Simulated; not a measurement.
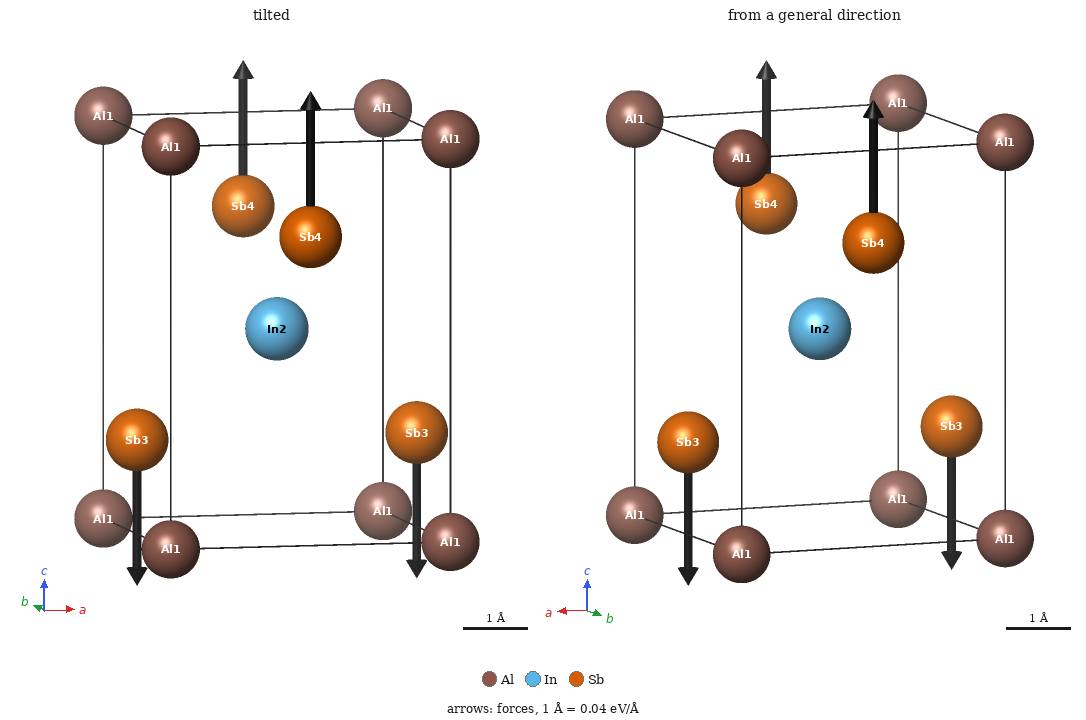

A spheres-only rendering, viewed slightly off an axis and from a general direction. The wireframe shows the simulation cell. The arrows are the computed forces on the atoms.

System: AlInSb2. Run with an electronic-structure code, DFT PBE, scalar-relativistic, plane waves, PAW and these settings: 420 eV cutoff, k-points on an 8×8×6 grid, Gaussian smearing of 0.05 eV, no spin polarisation.

**Are the forces small enough to call this converged?**

No. The atoms still feel forces of up to about 0.074 eV/Å, above a usual threshold of 0.01 to 0.03 eV/Å.

**Which atom feels the largest force?**

Sb3 and Sb4, about 0.074 eV/Å.

The structure was taken from a structure listed in the Materials Project. Earlier steps of the study may have refined or changed the cell and positions. The program was used for an electronic-structure calculation on it.

Timing: the PBE single point behind this (4 atoms in its input) needed 39 s (wall time) on one thread of Arm Neoverse N1. The host was shared, so the time is rough. The program was a development build.
